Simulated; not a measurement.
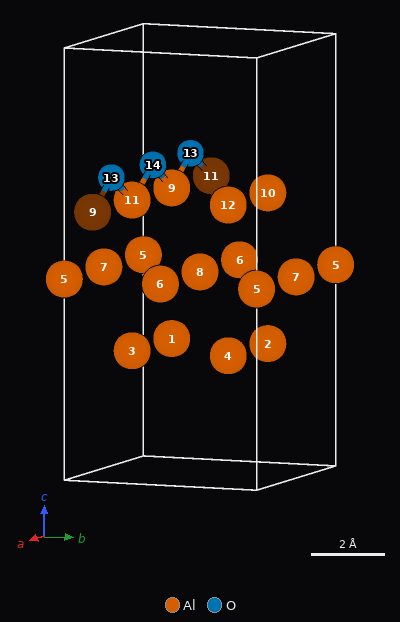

Figure 1. The input geometry (ball-and-stick view of the cell of the calculation, with the vacuum cut short, seen slightly off an axis; neighbours outside the cell are drawn fainter; atoms are numbered from 1 in the order of the input). An atom can appear more than once, as a periodic image.

Single-point calculation, with input and output: Al$_{6}$O (part 1 of 2)

- system: Al$_{6}$O (slab, 14 atoms in the cell)
- method: DFT PBE, scalar-relativistic, plane waves, PAW, PAW set soft_1, spin-polarised

The structure derives from an entry of the Crystallography Open Database. Figures and captions count atoms from 1; the log counts them from 0 in places.

**The program's output**
```
Engine: dft, aarch64-unknown-linux-gnu
Pseudopotentials: kind: paw
Pseudopotential: Al, paw, valence charge 3, recommended cutoff 420 eV (normal), [file]
Pseudopotential: O, paw, valence charge 6, recommended cutoff 420 eV (normal), [file]
Functional definition: PBE
  parameter kappa = 0.804
  parameter beta = 0.06672455060314922
  exchange = pbe_x(kappa = kappa, mu = beta*pi^2/3)
  correlation = pbe_c(beta = beta)
Crystal: 14 atoms, lattice volume = 723.877 Å³
Basis set: ecut = 420 eV, 14199 PW (Γ), exchange–correlation on 80×80×300 points (8 copies of the dense FFT grid, shifted against one another)
Bands: 39, of which v1, the nominal top of the filled ones, is band 24 counted from 1 (23 counted from 0)
Symmetry: 4 space group operations
k-points: 9 of 25
Non-local potential: Al, projectors of the file, l = 0: 2, l = 1: 2, l = 2: 1
Non-local potential: O, projectors of the file, l = 0: 2, l = 1: 2, l = 2: 1
PAW form: soft (Blöchl's): semilocal exchange-correlation on the pseudo side does not see the compensation charge
PAW one-centre angular grid: Al, 110 points (default); XC on 64 Gauss nodes
PAW one-centre angular grid: O, 110 points (default); XC on 64 Gauss nodes
Initial density: superposition of atomic densities (neutral atoms: chi_scale 0, normalization atom)
Starting moments: Σ|m| = 2 μB on 2 of 14 sites
Initial wavefunctions: pseudopotential atomic-orbital guess
Functional: x = pbe(κ = 0.804, μ = 0.2195149727645171), c = pbe(β = 0.06672455060314922)
SCF iter   1: F=—  HF=-7589.494115 eV  |F-HF|=—  |Δ(HF+E_count)|=         —  Δρ=4.05e-2 (↑1.40e-2 ↓4.05e-2)  dr2=3.13e1  dr2_m=1.46e0  M=0.095 μB ∫|m|=0.343 μB  β_m=0.30  ethr=3.10e-3  p=-0.000 e·Å  D=-4.33e-8 V/Å  ΔV_dip=0.00 eV  dr2_dipole=2.52e0  V_vac-E_F(+/−)=6.48/6.48 eV  ⟨swp⟩=10.3  Hψ=4428  notcnv=0  defer=1
efield: sawtooth ramp at fractional position 0.7726 (placed from the atoms, in the widest stretch of the axis that holds none; the zero of the levels goes with the place), width 0.0400; the density the first Hamiltonian is built on has a dipole p = -0.000 e·Å; the dipole correction subtracts the counter field D = -4.33e-8 V/Å, which shifts the + side's vacuum level by +0.00 eV against the − side's; the planar-averaged density in the ramp window peaks in size at 1.2e-7 e/Å³
preconditioner: auto → LDOS  [metal: Δε(μ)=0.024 eV  Ē_g=7.793 eV  σ=0.100 eV  W_gap=0.14  n_scr=68 (ndim 8)  ℏωp=9.2 eV  f_vac=0.564  D(μ)=4.14/eV (n_scr^D=6)]
spin=Collinear: LDOS preconditioning applied to the charge; magnetization (m = ρ↑ − ρ↓) channel mixes plain (no charge-response kernel on spin).
SCF iter   2: F=—  HF=-7584.440372 eV  |F-HF|=—  |Δ(HF+E_count)|=    5.05e0  Δρ=2.28e-2 (↑6.11e-3 ↓2.28e-2)  dr2=9.98e0  dr2_m=7.11e-1  M=0.082 μB ∫|m|=0.294 μB  β_m=0.30  ethr=3.10e-3  p=-0.031 e·Å  D=-7.81e-3 V/Å  ΔV_dip=0.17 eV  dr2_dipole=1.08e0  V_vac-E_F(+/−)=5.70/5.52 eV  ⟨swp⟩=2.9  Hψ=1530  notcnv=0  defer=137  κ⁻¹=1.0e0(r=1)
SCF iter   3: F=—  HF=-7582.477566 eV  |F-HF|=—  |Δ(HF+E_count)|=    1.96e0  Δρ=1.16e-2 (↑1.16e-2 ↓5.30e-3)  dr2=5.79e-1  dr2_m=3.42e-1  M=0.113 μB ∫|m|=0.314 μB  β_m=0.30  ethr=3.10e-3  p=-0.120 e·Å  D=-3.00e-2 V/Å  ΔV_dip=0.66 eV  dr2_dipole=5.56e-4  V_vac-E_F(+/−)=5.03/4.37 eV  ⟨swp⟩=4.0  Hψ=1739  notcnv=0  defer=132  κ⁻¹=9.9e-3(r=2)
SCF iter   4: F=—  HF=-7582.503118 eV  |F-HF|=—  |Δ(HF+E_count)|=   2.56e-2  Δρ=7.66e-3 (↑4.08e-3 ↓7.66e-3)  dr2=3.86e-1  dr2_m=2.05e-1  M=0.059 μB ∫|m|=0.226 μB  β_m=0.30  ethr=1.21e-3  p=-0.131 e·Å  D=-3.27e-2 V/Å  ΔV_dip=0.73 eV  dr2_dipole=2.18e-2  V_vac-E_F(+/−)=5.31/4.58 eV  ⟨swp⟩=2.1  Hψ=1411  notcnv=0  defer=138  κ⁻¹=1.3e-3(r=3)
SCF iter   5: F=—  HF=-7582.470036 eV  |F-HF|=—  |Δ(HF+E_count)|=   3.31e-2  Δρ=5.24e-3 (↑5.24e-3 ↓3.06e-3)  dr2=9.65e-2  dr2_m=1.11e-1  M=0.064 μB ∫|m|=0.197 μB  β_m=0.30  ethr=8.04e-4  p=-0.163 e·Å  D=-4.07e-2 V/Å  ΔV_dip=0.90 eV  dr2_dipole=2.07e-2  V_vac-E_F(+/−)=5.20/4.30 eV  ⟨swp⟩=2.0  Hψ=1078  notcnv=0  defer=138  κ⁻¹=2.4e-4(r=4)
SCF iter   6: F=—  HF=-7582.482577 eV  |F-HF|=—  |Δ(HF+E_count)|=   1.25e-2  Δρ=3.19e-3 (↑3.19e-3 ↓3.17e-3)  dr2=2.15e-3  dr2_m=6.67e-2  M=0.050 μB ∫|m|=0.155 μB  β_m=0.30  ethr=2.01e-4  p=-0.147 e·Å  D=-3.68e-2 V/Å  ΔV_dip=0.82 eV  dr2_dipole=1.51e-4  V_vac-E_F(+/−)=5.17/4.36 eV  ⟨swp⟩=2.1  Hψ=1070  notcnv=0  defer=130  κ⁻¹=9.1e-5(r=5)
SCF iter   7: F=—  HF=-7582.494811 eV  |F-HF|=—  |Δ(HF+E_count)|=   1.22e-2  Δρ=2.46e-3 (↑2.39e-3 ↓2.46e-3)  dr2=3.69e-4  dr2_m=3.90e-2  M=0.041 μB ∫|m|=0.126 μB  β_m=0.35  ethr=4.48e-6  p=-0.145 e·Å  D=-3.63e-2 V/Å  ΔV_dip=0.80 eV  dr2_dipole=2.70e-6  V_vac-E_F(+/−)=5.16/4.35 eV  ⟨swp⟩=2.2  Hψ=1057  notcnv=0  defer=130
Mixer restart at iter 7: flushing history
spin-set hold released at iteration 7 (site moments contracting): the magnetisation degrees of freedom join the quasi-Newton model from the next iteration; the mixer history was flushed
SCF iter   8: F=—  HF=-7582.502505 eV  |F-HF|=—  |Δ(HF+E_count)|=   7.69e-3  Δρ=1.78e-3 (↑1.74e-3 ↓1.78e-3)  dr2=2.15e-4  dr2_m=2.05e-2  M=0.033 μB ∫|m|=0.100 μB  β_m=0.65  ethr=7.69e-7  p=-0.145 e·Å  D=-3.64e-2 V/Å  ΔV_dip=0.81 eV  dr2_dipole=1.93e-6  V_vac-E_F(+/−)=5.16/4.35 eV  ⟨swp⟩=2.5  Hψ=1221  notcnv=0  defer=130
density mixer auto → msr1: a metal under ldos (density of states about μ 0.77 of a free-electron gas's, 68 screened modes)
SCF iter   9: F=—  HF=-7582.511574 eV  |F-HF|=—  |Δ(HF+E_count)|=   9.07e-3  Δρ=9.20e-5 (↑9.20e-5 ↓9.11e-5)  dr2=1.24e-5  dr2_m=5.48e-5  M=0.009 μB ∫|m|=0.019 μB  β_m=0.82  ethr=4.48e-7  p=-0.146 e·Å  D=-3.66e-2 V/Å  ΔV_dip=0.81 eV  dr2_dipole=1.40e-7  V_vac-E_F(+/−)=5.15/4.34 eV  ⟨swp⟩=3.2  Hψ=1474  notcnv=0  defer=130
SCF iter  10: F=—  HF=-7582.511715 eV  |F-HF|=—  |Δ(HF+E_count)|=   1.41e-4  Δρ=2.69e-5 (↑2.69e-5 ↓2.46e-5)  dr2=1.76e-6  dr2_m=4.31e-6  M=0.006 μB ∫|m|=0.008 μB  β_m=0.91  ethr=2.59e-8  p=-0.146 e·Å  D=-3.66e-2 V/Å  ΔV_dip=0.81 eV  dr2_dipole=3.20e-9  V_vac-E_F(+/−)=5.15/4.34 eV  ⟨swp⟩=3.6  Hψ=1448  notcnv=0  defer=130
SCF iter  11: F=—  HF=-7582.511726 eV  |F-HF|=—  |Δ(HF+E_count)|=   1.16e-5  Δρ=4.51e-6 (↑3.70e-6 ↓4.51e-6)  dr2=1.11e-7  dr2_m=9.59e-8  M=0.003 μB ∫|m|=0.004 μB  β_m=0.96  ethr=3.66e-9  p=-0.146 e·Å  D=-3.66e-2 V/Å  ΔV_dip=0.81 eV  dr2_dipole=2.34e-10  V_vac-E_F(+/−)=5.15/4.34 eV  ⟨swp⟩=3.4  Hψ=1437  notcnv=0  defer=130
SCF iter  12: F=—  HF=-7582.511727 eV  |F-HF|=—  |Δ(HF+E_count)|=   6.51e-7  Δρ=2.43e-6 (↑2.31e-6 ↓2.43e-6)  dr2=4.21e-8  dr2_m=3.09e-8  M=0.002 μB ∫|m|=0.002 μB  β_m=0.98  ethr=2.08e-10  p=-0.146 e·Å  D=-3.66e-2 V/Å  ΔV_dip=0.81 eV  dr2_dipole=8.98e-10  V_vac-E_F(+/−)=5.15/4.34 eV  ⟨swp⟩=30.1  Hψ=7630  notcnv=0
SCF iter  13: F=—  HF=-7582.511727 eV  |F-HF|=—  |Δ(HF+E_count)|=   2.88e-7  Δρ=1.09e-6 (↑1.05e-6 ↓1.09e-6)  dr2=2.68e-9  dr2_m=6.84e-9  M=0.001 μB ∫|m|=0.001 μB  β_m=0.99  ethr=8.78e-11  p=-0.146 e·Å  D=-3.66e-2 V/Å  ΔV_dip=0.81 eV  dr2_dipole=8.31e-11  V_vac-E_F(+/−)=5.15/4.34 eV  ⟨swp⟩=13.9  Hψ=4791  notcnv=0
SCF iter  14: F=—  HF=-7582.511727 eV  |F-HF|=—  |Δ(HF+E_count)|=   7.16e-8  Δρ=3.82e-7 (↑3.73e-7 ↓3.82e-7)  dr2=1.24e-9  dr2_m=7.51e-10  M=0.000 μB ∫|m|=0.000 μB  β_m=0.99  ethr=5.58e-12  p=-0.146 e·Å  D=-3.66e-2 V/Å  ΔV_dip=0.81 eV  dr2_dipole=4.63e-12  V_vac-E_F(+/−)=5.15/4.34 eV  ⟨swp⟩=11.4  Hψ=4429  notcnv=0
SCF iter  15: F=—  HF=-7582.511727 eV  |F-HF|=—  |Δ(HF+E_count)|=   9.06e-9  Δρ=1.75e-7 (↑1.75e-7 ↓1.62e-7)  dr2=3.25e-10  dr2_m=1.08e-10  M=0.000 μB ∫|m|=0.000 μB  β_m=1.00  ethr=2.58e-12  p=-0.146 e·Å  D=-3.66e-2 V/Å  ΔV_dip=0.81 eV  dr2_dipole=2.37e-12  V_vac-E_F(+/−)=5.15/4.34 eV  ⟨swp⟩=10.2  Hψ=4044  notcnv=0
SCF iter  16: F=-7582.511727 eV  HF=-7582.511727 eV  |F-HF|=5.09e-11  |Δ(HF+E_count)|=   1.61e-9  Δρ=3.23e-8 (↑3.23e-8 ↓2.79e-8)  dr2=1.29e-11  dr2_m=4.58e-12  M=0.000 μB ∫|m|=0.000 μB  ethr=1.00e-12  p=-0.146 e·Å  D=-3.66e-2 V/Å  ΔV_dip=0.81 eV  dr2_dipole=1.56e-12  V_vac-E_F(+/−)=5.15/4.34 eV  ⟨swp⟩=8.6  Hψ=3695  notcnv=0
SCF 1 converged in 16 iterations: F = -7582.511727 eV  dr2 = 1.29e-11
  greatest PAW one-centre occupation: 0.873 electrons in one spin orbital (limit 2), on the O atom at site 13 (counted from 0), in its partial waves of l = 0
```

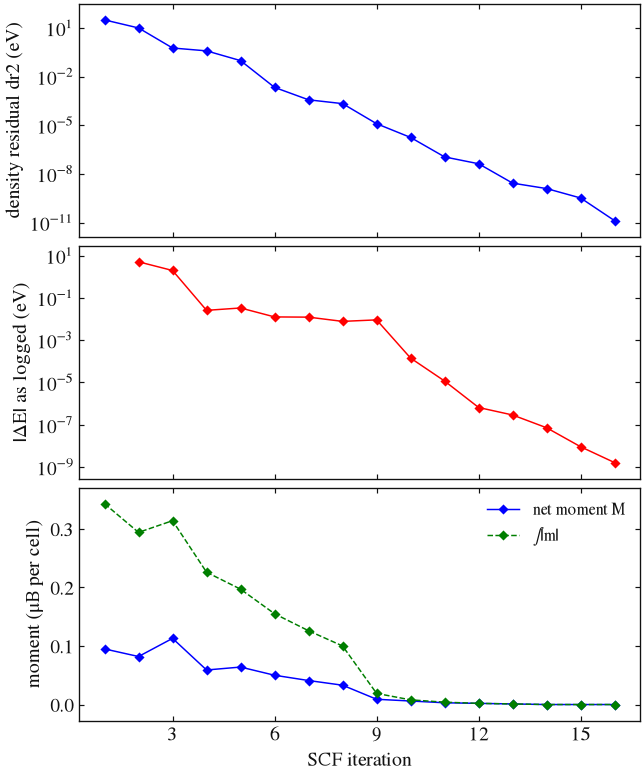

Figure 2. Convergence of the self-consistent field: density residual dr2, size of the energy change and magnetic moment against the SCF iteration. The residual falls at every step. The net moment goes from 0.1 to 0.0 μB per cell, and ∫|m| falls to zero.

```
WARN: the starting moments were not kept: the SCF closed with an absolute magnetisation of 1.7e-5 μB, where they sum to 2 μB in size (2 sites). That is at most 0.1 of that sum. Measured as dr2_m measures the in/out step, that magnetisation stands 7.1e-12 eV from none, at or under the dr2_threshold of 1.0e-7 eV: it is no larger than a step whose dr2_m would equal this threshold. The system may hold no moment; this SCF shows only that its start led to no more than that. To try another start: raise the starting moments (crystal.atoms[].spin, magnetization.per_species, magnetization.initial_magnetization, or on a non-collinear deck that types none of these the spinor_matrix: blocks that start its atoms; where the total moment is fixed, keep their sum and leave initial_magnetization as it is; typed ones take the place of any that the run laid by itself, positive ones on a crystal's lanthanoids without a Hubbard term where scf.initial_density.shell_occupations: [] is typed) or, if the notice of its spin-set hold's release reads "site moments contracting" or "site moments show no strong build", lengthen the hold (scf.mixing.spin_hold: { on: { confirm: 4 } }). Each may lead to a state that holds a moment. A second SCF, from the converged charge density, with the starting moments and any scf.initial_density.shell_occupations laid on it anew, would have followed, and was not run: the deck does not ask for one (magnetization.retry_lost_moments is false, the default). To let it run, set magnetization.retry_lost_moments: true and run the deck again, where that key's refused combinations let it; where memory then withholds it, that run's warning says so.
WARN: The input density's exchange-correlation potential varies sharply where the density is thin. Do not read a vacuum level from v_tot or v_xc, or from such a field of the output density. On a cell that repeats whose density bears no net charge and no dipole along the vacuum's axis use v_es (v_loc + v_h of the components); under efield.dipole_correction with no amplitude use v_es + v_field, which holds any external_charges[].barrier, or the levels of the report's work_function block, which leave it out; under a non-zero efield.amplitude the vacuum is tilted and has no level; on a cell that repeats and bears such a dipole with no correction it is tilted too, and efield.dipole_correction with no amplitude gives each side of its ramp a level where efield: is served; in a cell that repeats whose density bears a net charge (total_charge, or a fill off its count) it is curved and has none; of a slab under crystal.periodic whose density bears no net charge use v_es, which has a level on each side, short of where the two are joined; of another it falls or rises all the way out and has none; of a slab beside external_charges read slab_vacuum_level instead, which it has where they leave it neutral. The grid or the basis barely resolves most such structure, and the values can differ between equally converged runs; as a rule a tighter scf.convergence.dr2_threshold does not remove it. Where the density itself ripples (under the LDA too) a higher basis.ecutwfc lessens it. The files hold the spikes' plane waves up to the density's cutoff. Files: v_tot and the like, and their columns of v_z.tsv (output.write_potential); v_xc and the like, and their columns of v_comp_z.tsv (output.write_potential_components); where files of the output density stand in their place, no point of their own thin density is over the threshold below, and this is of outcome.potential() and, of a run that writes arrays (npy), the arrays of these names. Measured: with its Gaussian average of σ = 0.25 Å subtracted twice, the exchange-correlation potential is over 0.1 eV at 30 of the grid points where the equally averaged density (valence and model cores) is under 1e-3 e/Å³, and 0.389 eV at the most among them, at an averaged density of 5.9e-9 e/Å³. See output.write_potential in the manual, Limitations
SCF converged after 16 iterations
Magnetization: 0.0000 μB (24.0000 up, 24.0000 down)
Absolute magnetization: 0.0000 μB (∫|ρ↑−ρ↓|, with the PAW one-centre terms)
Spin contamination: 0.0000 ħ² per cell (⟨S²⟩ above its minimum at these occupations)
```

The PBE single point behind this (14 atoms in its input) took 99 s (wall time) on 2 threads of Arm Neoverse N1, with a peak memory of 1 GiB. Launch command: `dft run input.yaml --threads 2 --pin off --max-ram 6144MiB --backend cpu --events-out ev --progress --plain --runs-dir out`. The host was shared, and the program was a development build.
